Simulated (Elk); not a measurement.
## Bands of MnGa4 in the lowest magnetic state tried

Aim: the bands and densities of states of MnGa4 in the lowest state of several starts.

Program: Elk 11.2.3 (patched build). Level of theory: PBE; all-electron APW+lo, Dirac cores, scalar-relativistic bands. Results are calculated unless marked as measured.

**1. Starting point**

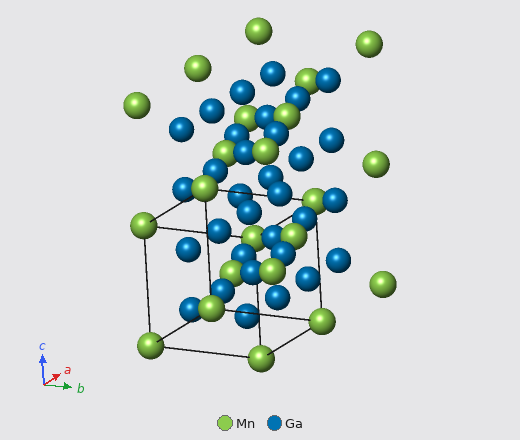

Start, viewed from a free direction; manganese green, gallium blue. 2×1×2 cells are drawn. This picture shows the conventional cell, with its axes. Some periodic images of atoms are drawn too.

The cell comes from a database of computed structures and need not be the stable phase.

**2. Ground-state run**

Bands and densities of states are read from a converged potential, so the magnetic state comes first.

This is the lowest of the starts that converged (ferro +).

The last three numbers of an atom's line are a seed field in its sphere. It points against the wanted moment and shrinks by the factor reducebf each loop.

File elk.in:

```
tasks
  0

xctype
  20

rgkmax
  7.0

nempty
  12

swidth
  0.005

reducebf
  0.5

epsengy
  1e-05

maxscl
  100

lmaxi
  3

spinpol
  .true.

sppath
  './'

avec
  -5.23806455170 5.23806455170 5.23806455170
  5.23806455170 -5.23806455170 5.23806455170
  5.23806455170 5.23806455170 -5.23806455170

atoms
  2
  'Mn.in'
  1
  0.0000000000 0.0000000000 0.0000000000   0.000000 0.000000 -0.105000
  'Ga.in'
  4
  0.0000000000 0.0000000000 0.5000000000   0.000000 0.000000 0.000000
  0.0000000000 0.5000000000 0.0000000000   0.000000 0.000000 0.000000
  0.5000000000 0.0000000000 0.0000000000   0.000000 0.000000 0.000000
  0.5000000000 0.5000000000 0.5000000000   0.000000 0.000000 0.000000

ngridk
  6 6 6
```

Started as:

```
$ OMP_NUM_THREADS=2 elk
```

Numbers of over 12 decimals in the logs are rounded to 6 here.

Log:

```text
Warning(gndstate): core states of species 2 leak from the muffin-tin :   0.1707809587E-02

--- INFO.OUT ---
┌─────────────────────────┐
│ Elk code version 11.2.3 │
└─────────────────────────┘

All units are atomic (Hartree, Bohr, etc.)

┌─────────────────────────────────────────────────┐
│ Ground-state run starting from atomic densities │
└─────────────────────────────────────────────────┘

Lattice vectors :
  -5.238064552       5.238064552       5.238064552
   5.238064552      -5.238064552       5.238064552
   5.238064552       5.238064552      -5.238064552

Species : 1 (Mn)
 parameters loaded from : Mn.in
 name : manganese
 nuclear charge    :   -25.00000000
 electronic charge :    25.00000000
 atomic mass :    100145.9370
 muffin-tin radius :    2.243148484
 number of radial points in muffin-tin :    993
 inner part over the whole radius :   0.9996597276E-02
 number on inner part of muffin-tin    :    699
 approximate nuclear radius :   0.7074591925E-04
 number of mesh points to nuclear radius :    331
 atomic positions (lattice), magnetic fields (Cartesian) :
  1 :   0.00000000  0.00000000  0.00000000    0.00000000  0.00000000 -0.10500000

Species : 2 (Ga)
 parameters loaded from : Ga.in
 name : gallium
 nuclear charge    :   -31.00000000
 electronic charge :    31.00000000
 atomic mass :    127097.2539
 muffin-tin radius :    2.243148484
 number of radial points in muffin-tin :    993
 inner part over the whole radius :   0.9993306840E-02
 number on inner part of muffin-tin    :    701
 approximate nuclear radius :   0.7562051033E-04
 number of mesh points to nuclear radius :    340
 atomic positions (lattice), magnetic fields (Cartesian) :
  1 :   0.00000000  0.00000000  0.50000000    0.00000000  0.00000000  0.00000000
  2 :   0.00000000  0.50000000  0.00000000    0.00000000  0.00000000  0.00000000
  3 :   0.50000000  0.00000000  0.00000000    0.00000000  0.00000000  0.00000000
  4 :   0.50000000  0.50000000  0.50000000    0.00000000  0.00000000  0.00000000

Total number of atoms per unit cell :    5
Total muffin-tin volume :    236.3919488
 ratio of muffin-tin to unit cell volume :   0.4112066706

Spin treatment :
 spin-polarised
 global magnetic field (Cartesian) :    0.000000000       0.000000000       0.000000000
 collinear magnetisation in z-direction

Number of Bravais lattice symmetries :   48
Number of crystal symmetries         :   48
Crystal has inversion symmetry
Real symmetric eigensolver will be used

k-point grid :      6     6     6
k-point offset :    0.000000000       0.000000000       0.000000000
k-point set is reduced with full crystal symmetry group
Total number of k-points :       16

Muffin-tin radius times maximum |G+k| :    7.000000000
 using average radius
Maximum |G+k| for APW functions       :    3.120613749
Maximum (1/2)|G+k|²                   :    4.869115084
Maximum |G| for potential and density :    12.00000000
Constant for pseudocharge density :    7
 order of it for each species :   14  14
 order of it for pair densities of each species (exact exchange by exxq0 0: 14) :   10  10
Radial integration step length :    1

G-vector grid sizes :     35    35    35
Number of G-vectors :    16757

Maximum angular momentum used for
 APW functions            :    8
 outer part of muffin-tin :    6
 inner part of muffin-tin :    3

Number of empty states         :     60
Total number of valence states :    188
Total number of core states    :     82

Third-order local-orbitals added for an l without core states : T
Total number of local-orbitals :     99

Exchange-correlation functional :     20     0     0
 Perdew-Burke-Ernzerhof, Phys. Rev. Lett. 77, 3865 (1996)
 gradient requirement :    1
 generalised gradient approximation (GGA)

Smearing type :    3
 Fermi-Dirac
Smearing width :   0.5000000000E-02
Effective electronic temperature (K) :    1578.875124

Mixing type :    3
 Broyden mixing, J. Phys. A: Math. Gen. 17, L317 (1984)

Kohn-Sham potential initialised from atomic data

┌──────────────────────────────┐
│ Self-consistent loop started │
└──────────────────────────────┘

┌─────────────────┐
│ Loop number : 1 │
└─────────────────┘

Energies :
 Fermi                       :     0.129782
 sum of occupied eigenvalues :     -5144.0932409567
 electron kinetic            :      9108.6682775758
 core electron kinetic       :      8447.3694881964
 Coulomb                     :     -17687.398693771
 Coulomb potential           :     -13761.942954566
 nuclear-nuclear             :     -1268.2960072395
 electron-nuclear            :     -19111.139171005
 Hartree                     :      2692.0364844738
 Madelung                    :     -10806.427216488
 xc potential                :     -490.76278314329
 xc effective B-field        :    -0.25021676532367E-01
 external B-field            :      0.000000
 exchange                    :     -348.94041277021
 correlation                 :     -7.207193
 electron entropic           :    -0.35608702259773E-02
 total energy                :     -8934.8815832241
 (external B-field energy excluded from total)

Density of states at Fermi energy :    42.57463081
 (states/Hartree/unit cell)

Estimated indirect band gap :   0.4534691494E-02
 from k-point 2 to k-point 12
Estimated direct band gap   :   0.1834689981E-01
 at k-point 5

Charges :
 core                        :    82.00000000
 valence                     :    67.00000000
 interstitial                :    6.679435798
 muffin-tins (core leakage)
  species : 1 (Mn)
   atom 1                    :    25.85498469     ( -0.2207844698E-06)
  species : 2 (Ga)
   atom 1                    :    29.11639488     (  0.1790612753E-02)
   atom 2                    :    29.11639488     (  0.1790612753E-02)
   atom 3                    :    29.11639488     (  0.1790612753E-02)
   atom 4                    :    29.11639488     (  0.1790612753E-02)
 total in muffin-tins        :    142.3205642
 total calculated charge     :    148.9924164
 total charge                :    149.0000000
 error                       :   0.7583596516E-02

Moments :
 interstitial                :  -0.4469248949E-01
 muffin-tins
  species : 1 (Mn)
   atom 1                    :    1.071273476
  species : 2 (Ga)
   atom 1                    :  -0.2448267908E-01
   atom 2                    :  -0.2448267908E-01
   atom 3                    :  -0.2448267908E-01
   atom 4                    :  -0.2448267908E-01
 total in muffin-tins        :   0.9733427600
 total moment                :   0.9286502706

[... earlier loops left out ...]

┌──────────────────┐
│ Loop number : 23 │
└──────────────────┘

Energies :
 Fermi                       :     0.251283
 sum of occupied eigenvalues :     -5133.5051952106
 electron kinetic            :      9103.9182811539
 core electron kinetic       :      8447.0993494778
 Coulomb                     :     -17683.905840367
 Coulomb potential           :     -13775.717176049
 nuclear-nuclear             :     -1268.2960072395
 electron-nuclear            :     -19089.685701199
 Hartree                     :      2674.0758680708
 Madelung                    :     -10796.047252343
 xc potential                :     -461.70204897708
 xc effective B-field        :    -0.42456395709216E-02
 external B-field            :      0.000000
 exchange                    :     -347.95583685127
 correlation                 :     -7.201676
 electron entropic           :    -0.53012819265072E-02
 total energy                :     -8935.1503735283
 (external B-field energy excluded from total)

Density of states at Fermi energy :    62.69765191
 (states/Hartree/unit cell)

Estimated indirect band gap :   0.1439141959E-02
 from k-point 15 to k-point 10
Estimated direct band gap   :   0.1367285113E-01
 at k-point 5

Charges :
 core                        :    82.00000000
 valence                     :    67.00000000
 interstitial                :    7.623020437
 muffin-tins (core leakage)
  species : 1 (Mn)
   atom 1                    :    23.81540963     ( -0.2207854433E-06)
  species : 2 (Ga)
   atom 1                    :    29.39039248     (  0.1707809587E-02)
   atom 2                    :    29.39039248     (  0.1707809587E-02)
   atom 3                    :    29.39039248     (  0.1707809587E-02)
   atom 4                    :    29.39039248     (  0.1707809587E-02)
 total in muffin-tins        :    141.3769796
 total calculated charge     :    148.9928309
 total charge                :    149.0000000
 error                       :   0.7169066860E-02

Moments :
 interstitial                :  -0.6030689077E-02
 muffin-tins
  species : 1 (Mn)
   atom 1                    :   0.4082701188
  species : 2 (Ga)
   atom 1                    :  -0.9193595596E-02
   atom 2                    :  -0.9193595596E-02
   atom 3                    :  -0.9193595596E-02
   atom 4                    :  -0.9193595596E-02
 total in muffin-tins        :   0.3714957364
 total moment                :   0.3654650473

┌──────────────────────────────┐
│ Self-consistent loop stopped │
└──────────────────────────────┘

Warning : core states of species 2 leak from the muffin-tin :   0.1707809587E-02

Wrote STATE.OUT
```

Wall time 4.4 min (2 threads of Arm Neoverse V2, shared host); peak memory 0.27 GiB; 8.7 min of CPU time.

Spin moment in the muffin-tin sphere by atom:

```
atom  spin moment in the muffin-tin sphere (μB)
 Mn1                                      0.408
 Ga2                                     -0.009
 Ga3                                     -0.009
 Ga4                                     -0.009
 Ga5                                     -0.009
```

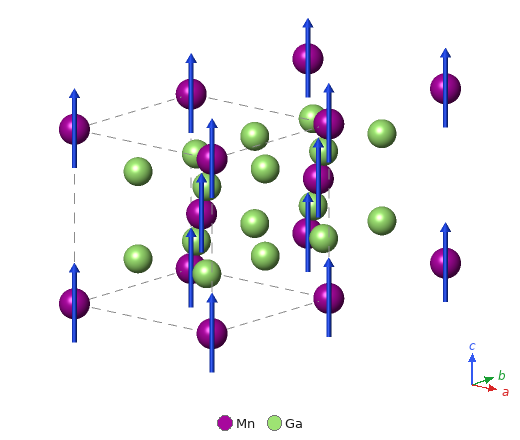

Spin moment in the muffin-tin sphere as arrows, the longest 0.408 μB. Up and down stand for the sign. Arrows give size and sign along the axis of quantisation, drawn up and down the page. 1×2×1 conventional cells are drawn. Some periodic images of atoms are drawn too.

Read from the output:

* density of states at the Fermi level: 2.304 states/eV/cell
* moment between the spheres: -0.006031 μB
* magnetization: 0.3655 μB
* final state: ferromagnetic

**3. Levels along a path and on the mesh**

The potential is kept. Point names follow a standard table for this cell's lattice and can differ from other conventions. The density of states is interpolated from the levels on the mesh (so its value at the Fermi level can differ from the smeared one of the ground-state run), and the bands are solved anew along a path of special points.

Edit elk.in of step 2 so:

```diff
@@ -1,3 +1,7 @@
 tasks
-  0
+  10
+  20
+  15
+  33
+  73
 
@@ -42,3 +46,3 @@
   1
-  0.0000000000 0.0000000000 0.0000000000   0.000000 0.000000 -0.105000
+  0.0000000000 0.0000000000 0.0000000000   0.000000 0.000000 -0.000105
   'Ga.in'
@@ -52 +56,22 @@
   6 6 6
+
+wplot
+  300 60 1
+  -0.35000 0.25000
+
+plot1d
+  7 84
+  0.00000000 0.00000000 0.00000000
+  0.50000000 -0.50000000 0.50000000
+  0.00000000 0.00000000 0.50000000
+  0.00000000 0.00000000 0.00000000
+  0.25000000 0.25000000 0.25000000
+  0.50000000 -0.50000000 0.50000000
+  0.25000000 0.25000000 0.25000000
+
+plot3d
+  0 0 0
+  1 0 0
+  0 1 0
+  0 0 1
+  25 25 25
```

Started as:

```
$ OMP_NUM_THREADS=2 elk
```

Log:

```text
┌─────────────────────────────────┐
│ Elk code version 11.2.3 started │
└─────────────────────────────────┘

Info(readinput): the functional depends on the density's gradient
 muffin-tin radial points multiplied by    2.00000
 (not where nrmtscf is given)

┌───────────────────┐
│ Current task : 10 │
└───────────────────┘
Info(checkmt): changed muffin-tin radius of species 1 (Mn) from   2.4000 to   2.2431
Info(checkmt): changed muffin-tin radius of species 2 (Ga) from   2.4000 to   2.2431

Info(writedos):
 Total density of states written to TDOS.OUT

 Partial density of states written to PDOS_Sss_Aaaaa.OUT
 for all species and atoms

 Spin-quantisation axis :    0.000000000       0.000000000       1.000000000

 Eigenvalues of a random matrix symmetrised with the site
 symmetries in the Yₗₘ basis written to ELMIREP.OUT for all
 species and atoms. Degenerate eigenvalues correspond to
 irreducible representations of each site symmetry group

 Interstitial density of states written to IDOS.OUT

 Fermi energy is at zero in plots

 DOS units are states/Hartree/unit cell

┌───────────────────┐
│ Current task : 20 │
└───────────────────┘

Info(bandstr):
 Band structure plot written to BAND.OUT

 Fermi energy is at zero in plot

 Vertex location lines written to BANDLINES.OUT

┌───────────────────┐
│ Current task : 15 │
└───────────────────┘

Info(writelsj):
 muffin-tin L, S and J expectation values written to LSJ.OUT

┌───────────────────┐
│ Current task : 33 │
└───────────────────┘

Info(rhoplot): 3D density plot written to RHO3D.OUT

┌───────────────────┐
│ Current task : 73 │
└───────────────────┘

Info(vecplot):
 3D magnetisation density written to MAG3D.OUT

┌──────────────────┐
│ Elk code stopped │
└──────────────────┘
```

It took 2.5 min on 2 threads; peak memory 0.38 GiB.

The electronic bands at the labelled points (eV, zero at the Fermi level; # counts the bands kept):

```
point  up #10  up #11  up #12  up #13  down #9  down #10  down #11  down #12
    Γ   -1.14   -1.14   -1.14    1.41    -1.14     -1.14     -0.91     -0.91
    H   -0.14   -0.14    2.39    3.60    -2.26      0.36      0.36      2.37
    N    0.38    0.46    1.07    2.52    -1.39      0.69      0.71      1.08
    Γ   -1.14   -1.14   -1.14    1.41    -1.14     -1.14     -0.91     -0.91
    P    2.77    2.77    2.77    3.11    -1.30      2.77      2.77      2.77
    H   -0.14   -0.14    2.39    3.60    -2.26      0.36      0.36      2.37
    P    2.77    2.77    2.77    3.11    -1.30      2.77      2.77      2.77
```

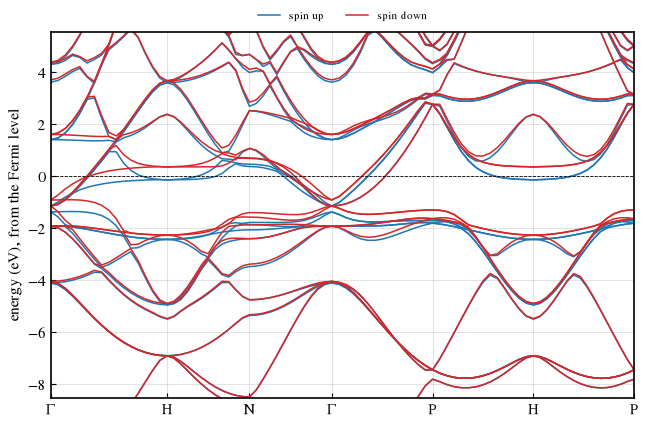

Electronic bands along the path; the two colours are the two spins.

The density of states has structure finer than the step of the table below, so its rows give means over 1 eV, whole bins alone (the curve runs from -9.52 to 6.75 eV). Peaks (eV: height): up -2.0: 6.93, 0.5: 2.59, 2.0: 1.66; down -1.9: 5.86, -1.4: 2.84, 0.4: 2.85, 0.8: 3.11; Mn1 d up -2.0: 3.48, -0.1: 1.18; Mn1 d down -1.9: 2.80, -1.4: 1.62, 0.4: 1.57, 0.8: 1.59; Ga2 p up -2.0: 0.299, 0.5: 0.106, 3.0: 0.095, 4.7: 0.0857.

Table of density of states by energy, zero at the Fermi level; means over each step; values in states/eV/cell:

```
energy (eV)      up   down  Mn1 d up  Mn1 d down  Ga2 p up  Ga2 p down
         -9   0.527  0.527   0.00218     0.00208   0.00650     0.00650
         -8   0.420  0.421   0.00373     0.00347   0.00674     0.00664
         -7   0.791  0.787    0.0174      0.0151    0.0122      0.0123
         -6   0.819  0.812    0.0547      0.0499    0.0145      0.0145
         -5   0.638  0.618    0.0722      0.0638    0.0191      0.0182
         -4   0.727  0.715     0.120       0.101    0.0326      0.0330
         -3    1.14   1.00     0.344       0.243    0.0559      0.0532
         -2    3.56   3.11      1.82        1.39     0.139       0.144
         -1  0.0691  0.663    0.0252       0.375   0.00390      0.0169
          0    1.49   1.03     0.714       0.506    0.0606      0.0421
          1    1.39   1.81     0.559       0.845    0.0576      0.0667
          2    1.17   1.17     0.299       0.339    0.0580      0.0538
          3    1.07   1.11     0.188       0.216    0.0652      0.0660
          4   0.885  0.866     0.110       0.123    0.0532      0.0508
          5    1.22   1.22    0.0943       0.106    0.0717      0.0726
          6    1.00   1.02    0.0614      0.0693    0.0572      0.0566
```

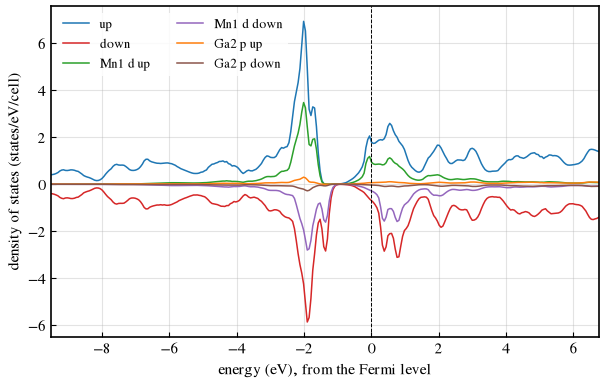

Density of states, plotted against energy. Down spins are drawn negative.

**4. Results**

| Property | Result |
| --- | --- |
| state | ferromagnetic |
| largest moment | 0.408 μB |

**Reading.** Right at the Fermi level (the table gives means over its steps) the density of states is 1.8 states/eV a cell for spin up and 0.70 for spin down. Within the window shown, the centres of the Mn1 d states of the two spins lie 0.35 eV apart, a rough measure of the splitting of the spins. The state is the lowest of the starts that converged; no opposed start was among them. These are Kohn–Sham levels without spin–orbit coupling.

[Logs and program files are shortened in this print: banners, set-up blocks, solver, clock and traceback lines can be left out without a mark of their own.]

[Logs are printed without paths, hosts, clocks, repeated set-up lines and the standing remarks that a program may print on its own settings, such as how far it seeks lower states.]

[Hosts, paths, dates, database ids (printed as entryN), source tags and the programs' standing remarks are cut or masked in the printed files.]

[Where a cell is said to come from a database of computed structures, the database is the Materials Project.]
